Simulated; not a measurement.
# P_i (6-fold void) in BP (F-43m), charge −1, part 2 of 2

One charge state (−1) of a self-interstitial in BP (F-43m), run in a cell of 54 host atoms with 1 P put in.

Plane-wave PAW DFT, r2SCAN; relaxation and single points of a defect supercell at fixed charge in a uniform background.

So far. Step 2 (Relaxing the atoms, r2SCAN): Among the atoms that came to bonding distance: P20–P2 2.42 Å (from 3.21).

### Step 3. Single point on the relaxed structure

Level of this step: plane-wave PAW DFT, r2SCAN; single point of a charged defect supercell on the structure relaxed with r2SCAN; PAW set soft_1.

This run also reports how far each state near the gap is spread.

Contents of qm1.point/input.yaml:

```yaml
crystal:
  checkpoint: "../qm1.relax.run"
  host: checkpoint
total_charge: -1
basis:
  ecutwfc: 500
  xc_grid: 2
hamiltonian:
  xc: r2scan
  pseudopotentials: { kind: paw, paw: { folder: soft_1 } }
kpoints:
  mp_grid: { grid: [2, 2, 2], shift: [0.5, 0.5, 0.5] }
scf:
  occupations: { method: fixed }
  max_iter: 100
output:
  forces: true
  eigenvalues: true
  charged_corrections:
    epsilon: 9.31
    static_epsilon: 9.42
    defect_position: [0.791667, 0.125, 0.291667]
  eigenstates: { localisation: true }
  populations: true
  band_densities: [{ bands: [v1, v1] }, { bands: [c1, c1] }]
  write_density: true
  write_potential: true
  volumetric_format: npy
checkpoint:
  read: "../qm1.relax.run"
  write: "../qm1.point.run"
  compress: false
  write_wavefunctions: false
  write_every: 100000
```

Started as:

```sh
dft run input.yaml --threads 4 --pin off --max-ram 7536MiB --backend cpu --events-out ev --progress --plain --runs-dir out
```

Numbers of over 12 decimals in the logs are rounded to 6 here.

The log of the run:

```text
[...]
crystal.checkpoint: the structure is that of <dir>, a `relax` run, at its step 12: its result, under r2scan at a charge of -1 e; 55 atoms read, 0 with a starting moment; crystal.structure_sha256 for this input is
[...]
Crystal: 55 atoms, lattice volume = 630.129 Å³
Basis set: ecut = 500 eV, 16049 PW (Γ), exchange–correlation on 144×144×144 points (8 copies of the dense FFT grid, shifted against one another)
Bands: 166, of which v1, the nominal top of the filled ones, is band 111 counted from 1 (110 counted from 0)
Symmetry: 1 space group operations
[...]
k-points: 4 of 8 (time reversal used)
[...]
SCF iter   1: F=—  HF=-25491.259968 eV  |F-HF|=—  |Δ(HF+E_count)|=         —  Δρ=1.29e-6  dr2=7.11e-9  dr2_τ=9.39e-11  ethr=1.02e-11  ⟨swp⟩=3.0  Hψ=1552  notcnv=0
[...]
SCF iter   2: F=-25491.259968 eV  HF=-25491.259968 eV  |F-HF|=1.68e-9  |Δ(HF+E_count)|=   2.72e-9  Δρ=8.02e-7  dr2=2.74e-9  dr2_τ=3.11e-11  ethr=3.20e-12  ⟨swp⟩=8.8  Hψ=3034  notcnv=0
SCF 1 converged in 2 iterations: F = -25491.259968 eV  dr2 = 2.74e-9
[...]
SCF converged after 2 iterations
Free energy (F): -25491.259968 eV
[...]
Internal energy: -25491.259968 eV  (E = F + TS)
E sigma→0 (E₀):  -25491.259968 eV
Fermi energy:    10.373795 eV
[...]
--- Forces (eV/Å), atoms counted from 1 ---
  atom   1  B     -0.00179040    -0.00242252    -0.00127851
  atom   2  P      0.01078338    -0.00133999     0.00436593
  atom   3  B     -0.00321479    -0.00014755    -0.00146972
  [... 3 atoms left out ...]
  atom   7  B     -0.00308537    -0.00164972     0.00025243
  [... 12 atoms left out ...]
  atom  20  P      0.00278469     0.00639695    -0.00321269
  [... 17 atoms left out ...]
  atom  38  P      0.00390845    -0.00075011    -0.00110765
  atom  39  B     -0.00207797    -0.00818382    -0.00327869
  [... 2 atoms left out ...]
  atom  42  P      0.00635290     0.00144492    -0.00149101
  [... 2 atoms left out ...]
  atom  45  B      0.00131515     0.00397178     0.00312524
  [... 4 atoms left out ...]
  atom  50  P      0.00488658     0.00070278     0.00791001
  [... 4 atoms left out ...]
  atom  55  P     -0.00724408     0.00142600     0.00076177
  max |Σ_I F_I| component: 2.62e-3 eV/Å
--- Charged-cell corrections in eV (Makov–Payne, q = -1.000 e, ε = 9.310 of the electrons, 9.420 with the ions) ---
[...]
E_corr1          = +0.260537  (monopole, q²α_M/2εL)
  F Makov-Payne    = n/a  (the rows are of the electrons' constant alone; dft place-levels tells what screens the charge)
[...]
--- Band table (eV) ---
[...]
[... further k-points left out ...]
--- Löwdin populations: 55 sites ---
  site symbol       q [e]
     0      B      3.6452
     1      P      4.2562
     2      B      3.6475
  [... 3 atoms left out ...]
     6      B      3.6466
  [... 12 atoms left out ...]
    19      P      4.6762
  [... 17 atoms left out ...]
    37      P      4.2525
    38      B      3.6593
  [... 2 atoms left out ...]
    41      P      4.3203
  [... 2 atoms left out ...]
    44      B      3.7066
  [... 4 atoms left out ...]
    49      P      4.2471
  [... 4 atoms left out ...]
    54      P      4.6782
  spilling = 0.009651 (of n_electrons = 222.000000)
--- Band densities, each state counted as filled ---
  window                                       electrons  max residual (eV)  cut levels
  bands: [v1, v1]                               2.000000             3.4e-9           0
  bands: [c1, c1]                               2.000000             1.7e-5           0
```

Wall time 11 s (4 threads of Intel Xeon 6975P-C (Granite Rapids), shared host); peak memory 2.6 GiB.

From eigenstates.tsv, first k-point; energies on the run's zero. The participation number counts the atoms that a state is spread over, of 55; bands count from 0.

```csv
spin,band,energy (eV),occupation,participation,largest share on,share
both,105,8.387,2.00,51.9,P20,0.03
both,106,8.835,2.00,20.0,P20,0.13
both,107,9.128,2.00,33.8,P55,0.07
both,108,9.168,2.00,48.1,P20,0.05
both,109,9.432,2.00,23.5,P55,0.12
both,110,9.655,2.00,14.5,P20,0.16
both,111,11.162,0.00,53.3,B39,0.03
both,112,11.353,0.00,51.6,P46,0.03
both,113,11.424,0.00,51.3,P40,0.03
both,114,11.503,0.00,50.3,P44,0.03
both,115,11.623,0.00,48.6,P28,0.03
```

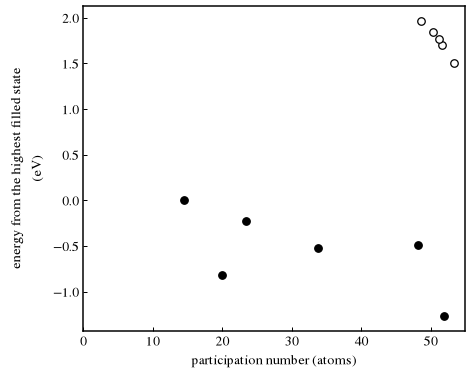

States next to the filling edge at the first k-point: energy against spread. Filled marks are occupied, open marks empty.

Under r2SCAN at the first k-point of a 2×2×2 shifted mesh, the highest filled state is spread over 14 of 55 atoms, and the lowest empty one, 1.51 eV above it, is spread over 53 of 55 atoms.

Valence electrons by atom (Löwdin), nearest atoms first, with the excess over far atoms of the same element, which can also hold differences between inequivalent host sites (the log counts sites from 0):

```csv
atom,distance from the centre (Å),electrons,excess
P55,0.81,4.678,0.382
B39,1.90,3.659,0.007
B3,1.96,3.647,-0.005
B45,1.96,3.707,0.054
P38,1.97,4.253,-0.043
P50,1.99,4.247,-0.049
P20,2.76,4.676,0.380
P42,2.87,4.320,0.025
```

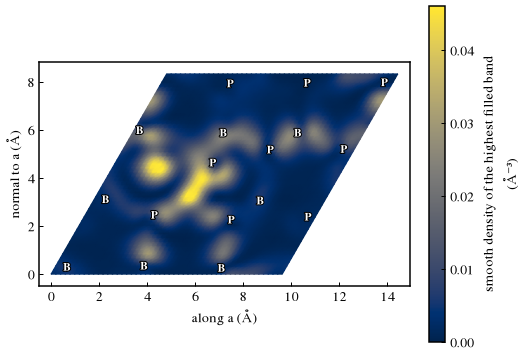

Smooth density of the highest filled band in the ab plane at fractional z = 0.292, through the centre, with atoms of P and B within 0.45 Å of it.

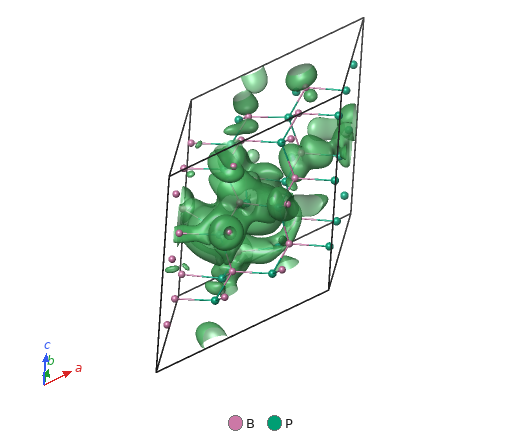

Surface of smooth density of the highest filled band = 0.0052 Å⁻³, which holds about 70 % of the integral of its size. Bonds to atoms that aren't drawn are left out.

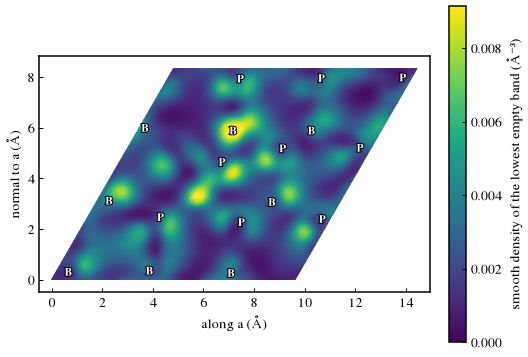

Smooth density of the lowest empty band in the ab plane at fractional z = 0.292, through the centre, with atoms of P and B within 0.45 Å of it.

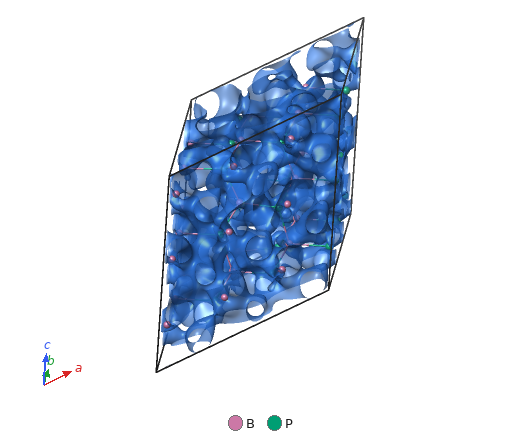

Surface of smooth density of the lowest empty band = 0.0029 Å⁻³, which holds about 70 % of the integral of its size. Bonds to atoms that aren't drawn are left out.

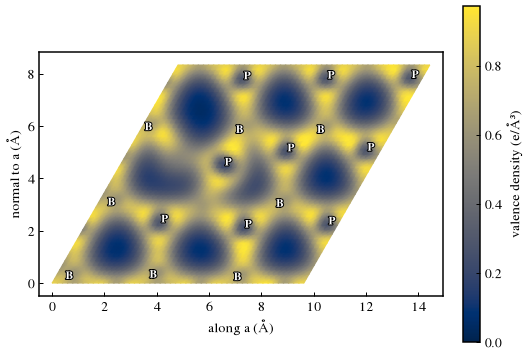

Valence density in the ab plane at fractional z = 0.292, through the centre, with atoms of P and B within 0.45 Å of it. It is the smooth field of the valence electrons, not physical close to the nuclei.

### Step 4. Outcome

```json
{
  "charge": "−1",
  "total moment": "none, the run has no spin polarisation",
  "energy gained in the first finished relaxation of this state as set up": "6.87 eV, from the start as set up",
  "largest displacement from the places given at the start": "1.03 Å",
  "neighbours of P55": "B 1.84, B 1.90, P 1.99, P 2.42, P 2.50, B 2.61 Å",
  "highest filled state at the first k-point": "spread over 14 of 55 atoms",
  "lowest empty state at the first k-point": "1.51 eV above it, spread over 53 of 55 atoms"
}
```

In words: At charge −1 the cell relaxes by 6.87 eV from its start (a figure that depends in part on that start) in its first finished relaxation; after the last one (r2SCAN) atoms stand up to 1.03 Å from the places given at the start; at the first k-point the highest filled state is spread over 14 of 55 atoms and the lowest empty one lies 1.51 eV above it. The energy fell by 6.869 eV from the randomly displaced start; against the sites as typed, P20 ends farthest off, by 1.03 Å, once the mean shift is taken out. P55 ends 0.81 Å from where it was put, so the defect's name tells the start alone. Keep in mind: r2SCAN makes the gap too small and tends to spread out bound carriers.

[Logs are printed without paths, hosts, clocks, repeated set-up lines and the standing remarks that a program may print on its own settings, such as how far it seeks lower states.]

[Hosts, paths, dates, database ids (printed as entryN), source tags and the programs' standing remarks are cut or masked in the printed files.]

[A defect's name tells the site on which it was built; relaxed atoms can leave that site.]

[For some hosts the program warned that the k-mesh of the response run may be too coarse for force constants and the static dielectric constant; such warnings are not shown here.]
